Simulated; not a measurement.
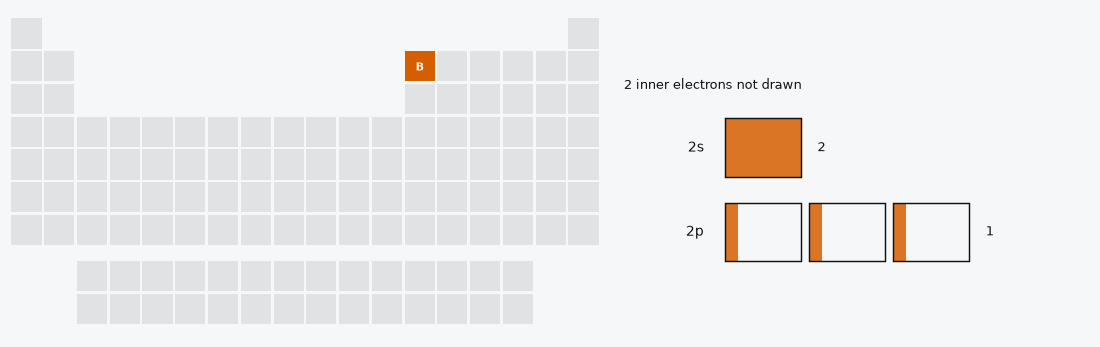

*Left, the place of boron in the periodic table; right, the outer shells as the input fills them: a box for each of the 2l + 1 orbitals, shaded by the share of the shell that is filled, with the electron count at the right.*

## Atomic calculation for B

System: a free B atom in the configuration [He] 2s2 2p1 (high spin).
Method: scalar-relativistic Kohn-Sham, LDA (Slater exchange, Perdew-Wang correlation), spin-polarised, spherical densities, finite nucleus (the in-house radial solver).

The input:
```
Z 5
configuration [He] 2s2 2p1
relativity scalar-relativistic
functional lda,pw
spin polarised
nucleus finite rms 2.406 fm
c 137.035999084
response adiabatic LDA kernel
```

Energies in input and log are in hartree, lengths in bohr (the nuclear radius in fm).

Hardware: 1 CPU thread, shared host.

Log:
```
1s      1   1.0000          -6.56499425
2s      1   1.0000          -0.36032626
2p      1   1.0000          -0.15051570
1s      2   1.0000          -6.55252049
2s      2   1.0000          -0.31910213
2p      2   0.0000          -0.11346230
Etot -24.35987472200165
Ekin 24.192702725090896
Encl -56.5462871147363
Eh 11.531300077538939
Exc -3.5375904098951816
err 8.658413114983623e-11
it 14
```

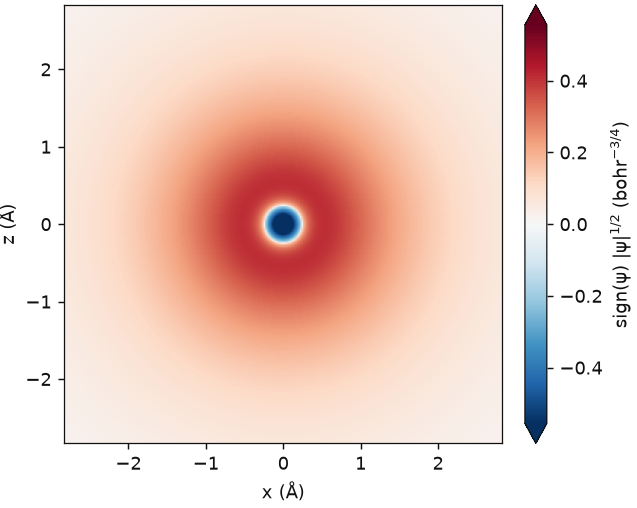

*One occupied orbital of up spin is shown. In the xz plane through the nucleus, the colour gives the signed square root of ψ. (1 bohr = 0.529 Å.) The radial function comes from the spherical calculation and is multiplied by a real spherical harmonic; the overall sign is chosen so that the largest lobe of P(r) is positive; at the scalar-relativistic level it is the large component.*

It is 2s of up spin. It has no angular node and 1 radial node, at r = 0.464 bohr. The outermost maximum of P² lies at 1.51 bohr, ⟨r⟩ = 1.95 bohr, 90 % of the charge lies within 3.11 bohr, and the eigenvalue is −9.80 eV, with 1 electron in the shell for this spin.

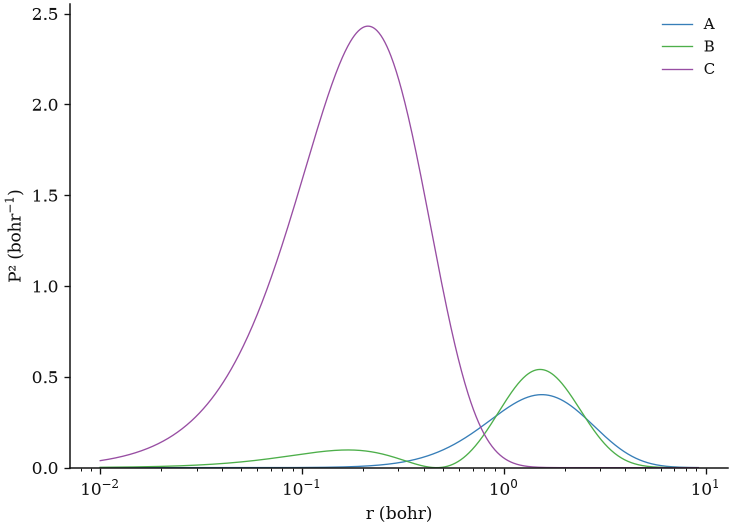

*The radial probability densities P² of 2p up, 2s up and 1s up.*

A is 2p up; B is 2s up; C is 1s up. 1s up: outer maximum at 0.212 bohr, ⟨r⟩ = 0.333 bohr, 0 nodes, eigenvalue −178.6 eV; 2s up: outer maximum at 1.51 bohr, ⟨r⟩ = 1.95 bohr, 1 node, eigenvalue −9.80 eV; 2p up: outer maximum at 1.54 bohr, ⟨r⟩ = 2.23 bohr, 0 nodes, eigenvalue −4.10 eV.

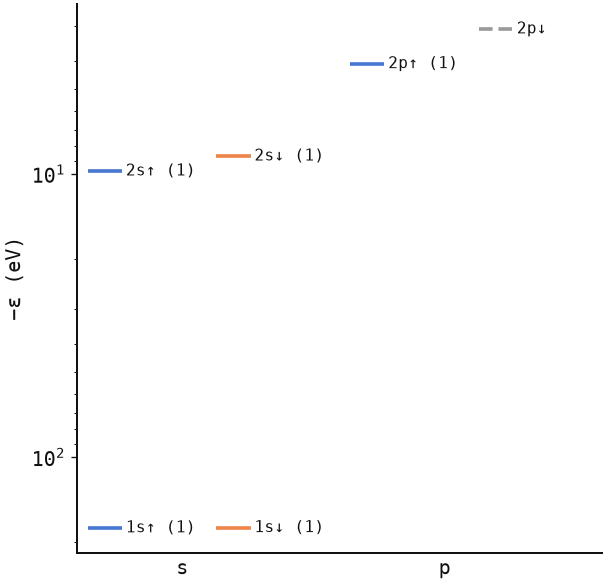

*The occupied levels and a few empty ones, on a logarithmic scale of binding energy, are drawn by angular momentum (occupations in brackets, up spins at the left of each column and down spins at the right, empty levels dashed).*

The highest occupied level is 2p up at −4.10 eV. The highest 3 occupied levels, from the top down, are 2p up (−4.10 eV), 2s down (−8.68 eV), 2s up (−9.80 eV). The lowest empty level drawn is 2p down at −3.09 eV. The largest exchange splitting (down less up) among the shells drawn in both spins is that of 2s, 1.12 eV.

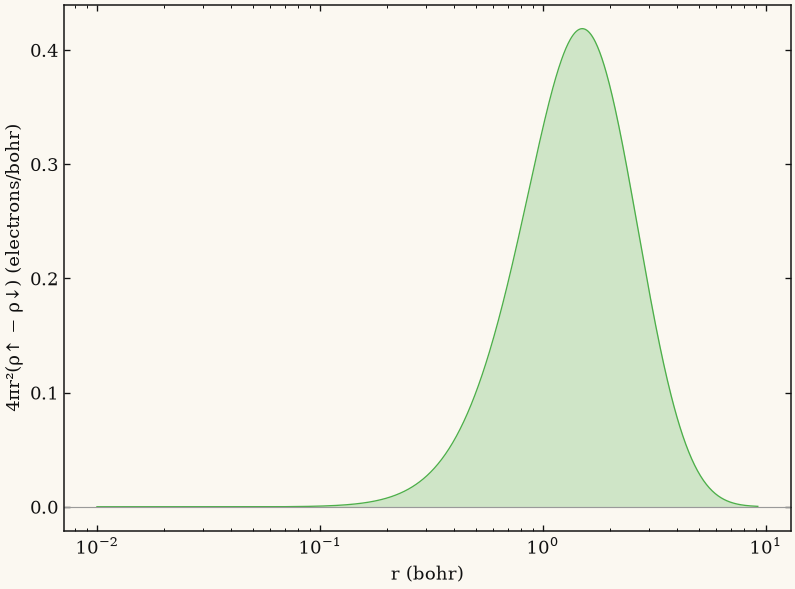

*The radial spin density.*

The curve integrates to 1 unpaired electron, held by 2p (+1). Its largest value, 0.419 electrons/bohr, lies near r = 1.5 bohr. Regions of the opposite sign are negligible.

Key numbers:

| quantity | value |
| --- | --- |
| outcome | converged |
| total energy | −24.359875 hartree |
| kinetic energy | 24.192703 hartree |
| electron–nucleus energy | −56.546287 hartree |
| Hartree energy | 11.531300 hartree |
| exchange–correlation energy | −3.537590 hartree |
| radius at density 0.001 e/bohr³ | 3.91 bohr |
| SCF iterations | 14 |

Cost: the run behind this took 0.27 s of wall time on one thread (processor not recorded).
